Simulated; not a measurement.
# H_i (bond centre, by C) in SiC (P6_3mc): charge-transition levels and formation energies

Wanted: the transition levels of a hydrogen interstitial in SiC (P6_3mc), from a cell of 108 host atoms with 1 H put in.

Program: an electronic-structure code. Level of theory: place-levels on r2SCAN runs: charge-transition levels and formation energies with image-charge correction and potential alignment at the atomic sites; PAW set soft_1. Results are calculated unless marked as measured.

Experimental background.

For SiC, 6H (bulk crystal, literature), “Charge spill-out and work function of few-layer graphene on SiC(0001)” (2018, arxiv:1806.04908) quotes earlier work: band gap (indirect gap, experimental literature value) 3.03 eV [Literature value cited in passing in the theory part; temperature and measurement method …].

Most raw output is cut from this account.

### 1. The starting structure

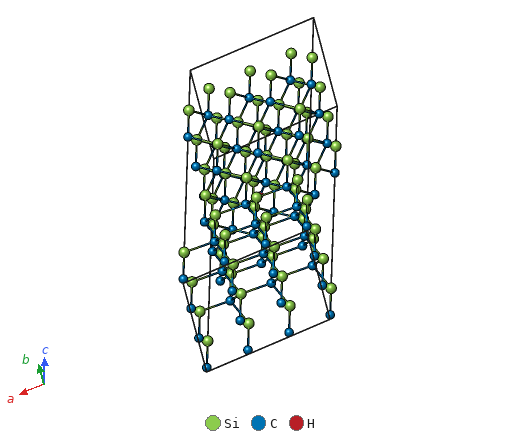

The starting structure, seen from a free direction (silicon green, carbon blue, hydrogen red). H lies hidden behind other atoms in this view. Some periodic images of atoms are drawn too.

The cell holds 109 atoms: 54 Si, 54 C and 1 H. Its edges and angles: a = 9.236 Å, b = 9.236 Å, c = 15.108 Å, α = 90.0°, β = 90.0°, γ = 120.0°. It derives from SiC (space group P6_3mc). Nearest the centre at fractional (0.611, 0.389, 0.521): H109 at 0.00 Å, C59 at 0.94 Å, Si89 at 0.94 Å, Si53 at 2.37 Å, Si101 at 2.37 Å, C47 at 2.37 Å, C95 at 2.37 Å, Si51 at 2.38 Å.

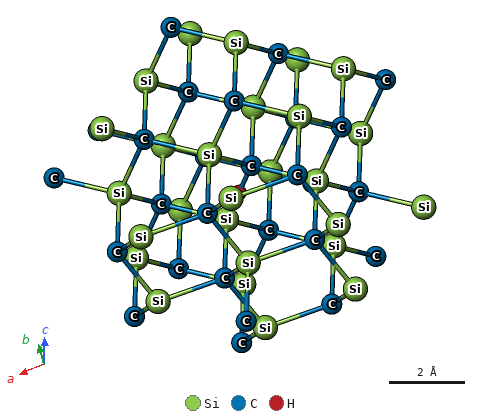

The atoms within 5 Å of the centre.

Known beforehand: the electronic dielectric constant, (7.09, 7.09, 7.35), and the static one, (10.43, 10.43, 10.95), computed on the host (DFPT, PBEsol, on the r2SCAN cell), and a cell off the functional's own equilibrium shifts the ionic part.

The cell's shortest repeat is 9.2 Å.

### 2. What was run first

A transition level is the Fermi level at which two charge states cost the same, so each charge needs its own total energy, at its own relaxed structure.

Each atom starts 0.05 Å or so off its site in a random direction: a symmetric start keeps its symmetry, and would miss off-centre moves and Jahn–Teller distortions. Forces are taken at one point at (¼, ¼, ¼). The cell holds 1 electron more than the neutral one, with a uniform background that keeps it neutral on the whole.

The sampling was tested on the host first: at the k-points planned (1x1x1 shifted 0.25 0.25 0.25) its energy lies -0.041 eV an atom from the dense-mesh value, a large miss, so this sampling is coarse for the host.

One state's input; the others differ in charge, spin, start and seed, and in occupations where the table says so.

Input file qm1.relax/input.yaml:

```yaml
crystal:
  lattice:
    - [9.23599493, 0.0, 0.0]
    - [-4.61799746, 7.99860624, 0.0]
    - [0.0, 0.0, 15.1078644]
  atoms:
    - { symbol: Si, position: [0.11111111, 0.22222222, 0.8329854] }
    - { symbol: Si, position: [0.22222222, 0.11111111, 0.3329854] }
[... 8 atom lines left out ...]
    - { symbol: C, position: [0.22222222, 0.11111111, 0.54152848] }
[... 17 atom lines left out ...]
    - { symbol: Si, position: [0.0, 0.66666667, 0.49972248] }
[... 9 atom lines left out ...]
    - { symbol: Si, position: [0.55555556, 0.11111111, 0.66650102] }
[... 1 atom line left out ...]
    - { symbol: Si, position: [0.33333333, 0.0, 0.49972248] }
[... 3 atom lines left out ...]
    - { symbol: C, position: [0.44444444, 0.22222222, 0.70799668] }
[... 1 atom line left out ...]
    - { symbol: C, position: [0.55555556, 0.11111111, 0.54152848] }
[... 2 atom lines left out ...]
    - { symbol: Si, position: [0.55555556, 0.44444444, 0.3329854] }
    - { symbol: Si, position: [0.55555556, 0.44444444, 0.66650102] }
[... 1 atom line left out ...]
    - { symbol: Si, position: [0.33333333, 0.33333333, 0.49972248] }
[... 2 atom lines left out ...]
    - { symbol: C, position: [0.33333333, 0.33333333, 0.37436694] }
[... 2 atom lines left out ...]
    - { symbol: C, position: [0.55555556, 0.44444444, 0.54152848] }
[... 27 atom lines left out ...]
    - { symbol: Si, position: [0.88888889, 0.44444444, 0.66650102] }
[... 1 atom line left out ...]
    - { symbol: Si, position: [0.66666667, 0.33333333, 0.49972248] }
[... 2 atom lines left out ...]
    - { symbol: C, position: [0.66666667, 0.33333333, 0.37436694] }
    - { symbol: C, position: [0.77777778, 0.55555556, 0.70799668] }
[... 1 atom line left out ...]
    - { symbol: C, position: [0.88888889, 0.44444444, 0.54152848] }
[... 5 atom lines left out ...]
    - { symbol: Si, position: [0.66666667, 0.66666667, 0.49972248] }
[... 2 atom lines left out ...]
    - { symbol: C, position: [0.66666667, 0.66666667, 0.37436694] }
[... 2 atom lines left out ...]
    - { symbol: C, position: [0.88888889, 0.77777778, 0.54152848] }
[... 1 atom line left out ...]
    - { symbol: H, position: [0.611111, 0.388889, 0.520626] }
  host:
    repeats: [3, 3, 1]
    atoms:
      - { symbol: Si, position: [0.33333333, 0.66666667, 0.8329854] }
      - { symbol: Si, position: [0.66666667, 0.33333333, 0.3329854] }
      # ... 10 more atoms of the perfect host
total_charge: -1
basis:
  ecutwfc: 500
  xc_grid: 2
hamiltonian:
  xc: r2scan
  pseudopotentials: { kind: paw, paw: { folder: soft_1 } }
kpoints:
  mp_grid: { grid: [1, 1, 1], shift: [0.25, 0.25, 0.25] }
scf:
  occupations: { method: fixed }
  max_iter: 80
output:
  forces: true
  charged_corrections:
    epsilon: [7.09, 7.09, 7.35]
    static_epsilon: [10.43, 10.43, 10.95]
    defect_position: [0.611111, 0.388889, 0.520626]
relax:
  f_tol: 0.02
  max_steps: 80
  random_displacement: { amplitude: 0.05, seed: 5577 }
checkpoint:
  write: "../qm1.relax.run"
  compress: false
  write_wavefunctions: true
  write_every: 100000
```

Command:

```
dft run input.yaml --threads 8 --pin off --max-ram 15073MiB --backend cpu --events-out ev --progress --plain --runs-dir out
```

Defect states can disperse in a cell of this size, so the energy is taken again at a 2×2×2 shifted mesh, on the relaxed structure.

The run of this state that the levels use, under r2SCAN:

Input file qm1.point/input.yaml:

```yaml
crystal:
  checkpoint: "../qm1.relax.run"
  host: checkpoint
total_charge: -1
basis:
  ecutwfc: 500
  xc_grid: 2
hamiltonian:
  xc: r2scan
  pseudopotentials: { kind: paw, paw: { folder: soft_1 } }
kpoints:
  mp_grid: { grid: [2, 2, 2], shift: [0.5, 0.5, 0.5] }
scf:
  occupations: { method: fermi_dirac, width: 0.01 }
  max_iter: 80
output:
  forces: true
  eigenvalues: true
  charged_corrections:
    epsilon: [7.09, 7.09, 7.35]
    static_epsilon: [10.43, 10.43, 10.95]
    defect_position: [0.611111, 0.388889, 0.520626]
  eigenstates: { localisation: true }
  populations: true
  band_densities: [{ bands: [v1, v1] }, { bands: [c1, c1] }]
  write_density: true
  write_potential: true
  volumetric_format: npy
checkpoint:
  read: "../qm1.relax.run"
  write: "../qm1.point.run"
  compress: false
  write_wavefunctions: false
  write_every: 100000
```

Relaxations under r2SCAN at one point at (¼, ¼, ¼); times on 8 threads of Arm Neoverse V1, shared host:

```
charge  moment (μB)  occupations    outcome  steps  largest displacement against the far atoms (Å)     time
    −1            0        fixed  converged     11                                            0.75  2.9 min
     0            1        fixed  converged     10                                            0.65  6.1 min
    +1            0        fixed  converged     25                                            1.45  5.4 min
    −1            2        fixed  converged     11                                            0.65  6.7 min
```

Single points under r2SCAN at a 2×2×2 shifted mesh; times on 8 threads of Arm Neoverse V1, shared host:

```
charge  moment (μB)  occupations    outcome     time
    −1            0  fermi-dirac  converged  1.9 min
     0            1  fermi-dirac  converged  4.6 min
    +1            0  fermi-dirac  converged  1.9 min
    −1            2  fermi-dirac  converged  4.9 min
```

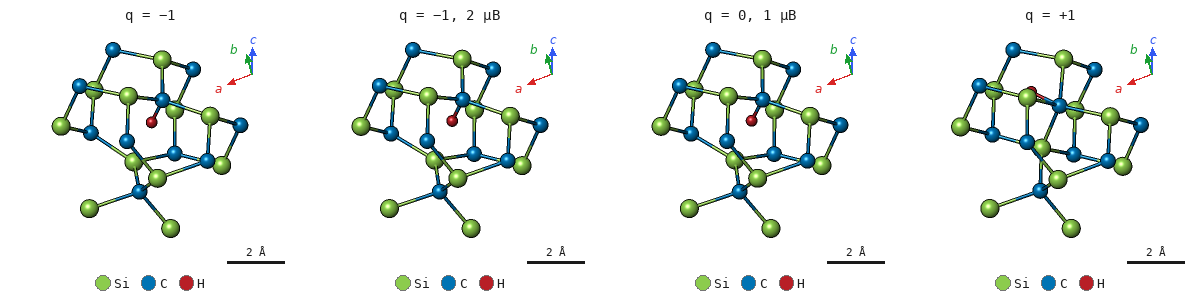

The structures near the centre after relaxation with r2SCAN, by charge.

Distances (Å) from H109 to the nearest atoms after relaxation with r2SCAN:

```
charge  moment (μB)      1.       2.       3.       4.       5.      6.
    −1            0  C 1.08  Si 1.81  Si 2.32  Si 2.38  Si 2.38  C 2.47
    −1            2  C 1.08  Si 1.73  Si 2.28  Si 2.39  Si 2.41  C 2.45
     0            1  C 1.08  Si 1.73  Si 2.28  Si 2.39  Si 2.40  C 2.46
    +1            0  C 1.12  Si 1.79  Si 1.92   C 2.11  Si 2.22  C 2.22
```

### 3. place-levels, r2SCAN

A charged cell interacts with its images and the background, and its potential has another zero than the host's. place-levels removes the first by a point-charge model, screened by the static dielectric constant since the ions have relaxed around the charge, and the second by comparing potentials at atoms far from the defect.

The host is a run of the defect-free crystal in the same cutoffs, grids and k-points, so that basis and sampling errors cancel in part in the differences. The host is run in a cell of 12 atoms on a matching mesh. Its band edges are searched through the zone by a band path, so the gap is smaller than, or equal to, that on the mesh. Chemical potentials are energies per atom of H (H2 molecule), run with the same functional and cutoff.

Input file levels.point.yaml:

```yaml
host:
  run: host.point.run
states: [qm1.point.run, q0_M1.point.run, qp1.point.run, qm1_M2.point.run]
geometry_from:
  qm1.point.run: qm1.relax.run
  q0_M1.point.run: q0_M1.relax.run
  qp1.point.run: qp1.relax.run
  qm1_M2.point.run: qm1_M2.relax.run
  host.point.run: host.relax.run
chemical_potentials:
  H:
    energy: -15.945394
    dataset: "<sha256 of the dataset>"
epsilon: [7.09, 7.09, 7.35]
static_epsilon: [10.43, 10.43, 10.95]
vertical:
  - { from: qm1.point.run, to: qm1.point_neutral.run }
  - { from: qp1.point.run, to: qp1.point_neutral.run }
  - { from: qm1_M2.point.run, to: qm1_M2.point_neutral.run }
```

Command:

```
dft place-levels levels.point.yaml -- --threads 8 --pin off --max-ram 15073MiB
```

Run time: 0.66 s. Hardware: 8 threads of Arm Neoverse V1, shared host.

Levels between the charges placed, in eV above the valence top:

```
        gap (eV)  (+1/0)  (0/−1)
r2SCAN      2.37    2.06    2.47
```

Corrections by state:

```
charge  moment (μB)  image terms and alignment (eV)  band filling (eV)                                  ε used  over the lowest of its charge, as the program ranks them, band filling apart (eV)
    +1          0.0                           0.200                  -  principal values (10.43, 10.43, 10.95)                                                                              0.000
     0          1.0                           0.000                  -                                       -                                                                              0.000
    −1          0.0                           0.106                  -  principal values (10.43, 10.43, 10.95)                                                                              0.000
    −1          2.0                           0.054                  -  principal values (10.43, 10.43, 10.95)                                                                              0.313
```

The charged structures listed were also run neutral, and place-levels reads from each pair, by the potential or the spins, how wide the charge is by which they differ; that can be the carrier of either run.

```
charge  rms radius (Å)  spread where it is widest against the cell (Å)  wide from (Å)  reading
    +1             6.1                                            3.56           1.39     wide
    −1             2.7                                            1.64           1.39     wide
```

The neutral runs of these pairs need not share the spin of the lowest neutral state, and very wide values only mean spread over the cell.

From the program's caveats on the states, each cut to its opening words:

- charge +1: it parts from the run at its places by a charge that spreads by about 3.6 Å along one vector (1.4 Å or more is wide), by its potential at epsilon [7.09, 7.09, [...]
- charge 0 (1 μB), −1 (2 μB): flagged: stability check not made
- charge −1: it parts from the run at its places by a charge that spreads by about 1.6 Å along one vector (1.4 Å or more is wide), by its potential at epsilon [7.09, 7.09, [...]
- charge −1 (2 μB): it parts from the run at its places by a charge that spreads by about 3.9 Å along one vector (1.4 Å or more is wide), by its potential at epsilon [7.09, 7.09, [...]
- charge −1 (2 μB): its alignment with the host at atomic sites is doubtful: the mean over the far sites moves by -0.1033 eV from their farther parts to their nearer, more than [...]
- charge −1 (2 μB): its moments are held at its close (magnetization.spin_locking), by a field of 0.150 eV a Bohr magneton, and its energy and levels are of the state that this [...]

The host's formation energy from the elements is -0.356 eV per atom; it sets how far the chemical potentials can move.

Limit set by the element alone; other compounds of these elements are not counted. Chemical potentials from the elements' reference states: C 0.00 eV, Si -0.71 eV, H 0.00 eV. Formation energies (C-rich), with the Fermi level at the valence top and at the conduction bottom (gap 2.37 eV):

```
charge  at valence top (eV)  at conduction bottom (eV)  correction included (eV)
    +1                 1.16                       3.53                      0.20
     0                 3.22                       3.22                      0.00
    −1                 5.69                       3.32                      0.11
```

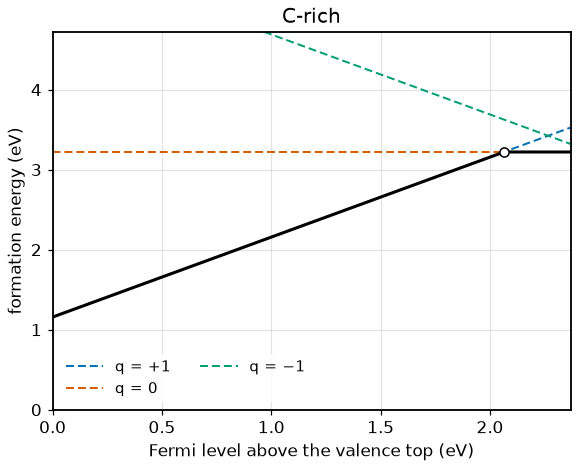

Formation energy against Fermi level; the thick line follows the lowest charge state and circles mark the transition levels.

Limit set by the element alone; other compounds of these elements are not counted. Chemical potentials from the elements' reference states: Si 0.00 eV, C -0.71 eV, H 0.00 eV. Formation energies (Si-rich), with the Fermi level at the valence top and at the conduction bottom (gap 2.37 eV):

```
charge  at valence top (eV)  at conduction bottom (eV)  correction included (eV)
    +1                 1.16                       3.53                      0.20
     0                 3.22                       3.22                      0.00
    −1                 5.69                       3.32                      0.11
```

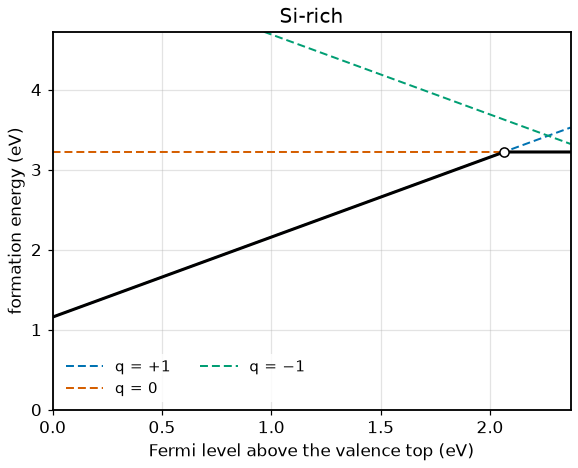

Formation energy against Fermi level; the thick line follows the lowest charge state and circles mark the transition levels.

Charge transition levels, in eV, zero at the valence-band top of the host:

```
                         conduction bottom  valence top
H_i (bond centre, by C)               2.37         0.00
```

```
                          level  energy (eV)
H_i (bond centre, by C)  (+1/0)         2.06
H_i (bond centre, by C)  (0/−1)         2.47
```

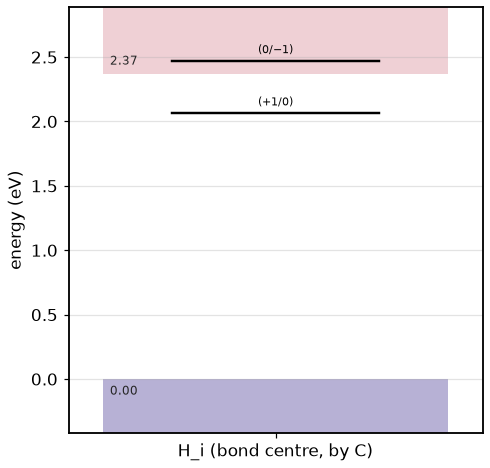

Charge transition levels. Shaded: valence and conduction bands.

### 4. Effect of the sampling

The relaxations' own energies give the levels at their sampling, for comparison.

Input file levels.relax_mesh.yaml:

```yaml
host:
  run: host.relax.run
states: [qm1.relax.run, q0_M1.relax.run, qp1.relax.run, qm1_M2.relax.run]
chemical_potentials:
  H:
    energy: -15.945394
    dataset: "<sha256 of the dataset>"
```

Command:

```
dft place-levels levels.relax_mesh.yaml -- --threads 8 --pin off --max-ram 15073MiB
```

It took 0.2 s on 8 threads.

Levels between neighbouring charges, in eV above the valence top:

```
                        gap (eV)  (+1/0)  (0/−1)
one point at (¼, ¼, ¼)      2.38    2.15    2.52
  a 2×2×2 shifted mesh      2.37    2.06    2.47
```

Going from one point at (¼, ¼, ¼) to a 2×2×2 shifted mesh moves the levels that carry no band-filling term by up to 0.09 eV and formation energies against the elements by up to 0.13 eV.

### 5. Summary of results

| Property | Result |
| --- | --- |
| gap of the host | 2.37 eV (r2SCAN) |
| level (plus 1/0) | 2.06 eV above the valence top |
| level (0/minus 1) | 2.47 eV above the valence top, past the conduction bottom |
| lowest of the charges placed, just above the valence top (0.02 eV) | +1 |
| lowest of the charges placed, just below the conduction bottom (0.02 eV) | 0 |
| lowest formation energy at mid-gap of the charges run, C-rich | 2.34 eV |
| lowest formation energy at mid-gap of the charges run, Si-rich | 2.34 eV |

What this shows: Of the charges placed (−1, 0 and +1), the lowest changes at 2.06 eV (+1/0) above the valence top, in a gap of 2.37 eV. (0/−1) lies 0.10 eV from a band edge, less than the doubt on such levels. Charges above +1 were not placed, so these runs say nothing of levels that involve them. States placed: +1 at 0 μB; 0 at 1 μB; −1 at 0 μB and 2 μB. Other spin states or structures, where not listed, weren't placed. At charge +1 the atom put in ends up to 1.4 Å from its starting place, so the name tells the start alone and the levels can join different sites. H is taken at its element; compounds, which aren't counted here, bound the chemical potentials and would shift these formation energies. Going from one point at (¼, ¼, ¼) to a 2×2×2 shifted mesh moves the levels that carry no band-filling term by up to 0.09 eV and formation energies against the elements by up to 0.13 eV. The program doubts the alignment of potentials for at least one state, a sign that the cell is small. What this leaves open: r2SCAN makes the gap too small and tends to spread out bound carriers; force components of up to 0.26 eV/Å remain in a run at the final settings.

Calculation against experiment:

| quantity | measured | r2SCAN |
| --- | --- | --- |
| band gap (least gap of the host) (eV) | 3.03 | 2.37 (-0.66 eV) |

Measured values from arxiv:1806.04908 (2018).

How well it matches: The band gap is off by -0.66 eV: a clear miss. Local and semilocal functionals usually give gaps below the measured ones. Zero-point and thermal motion shift the measured gap.

[Logs are printed without paths, hosts, clocks, repeated set-up lines and the standing remarks that a program may print on its own settings, such as how far it seeks lower states.]

[Hosts, paths, dates, database ids (printed as entryN), source tags and the programs' standing remarks are cut or masked in the printed files.]

[Where a table of states has a column of steps, it counts the stored structures, which are thinned; the runs took as many ionic steps or more.]

[A defect's name tells the site on which it was built; relaxed atoms can leave that site.]

[For some hosts the program warned that the k-mesh of the response run may be too coarse for force constants and the static dielectric constant; such warnings are not shown here.]
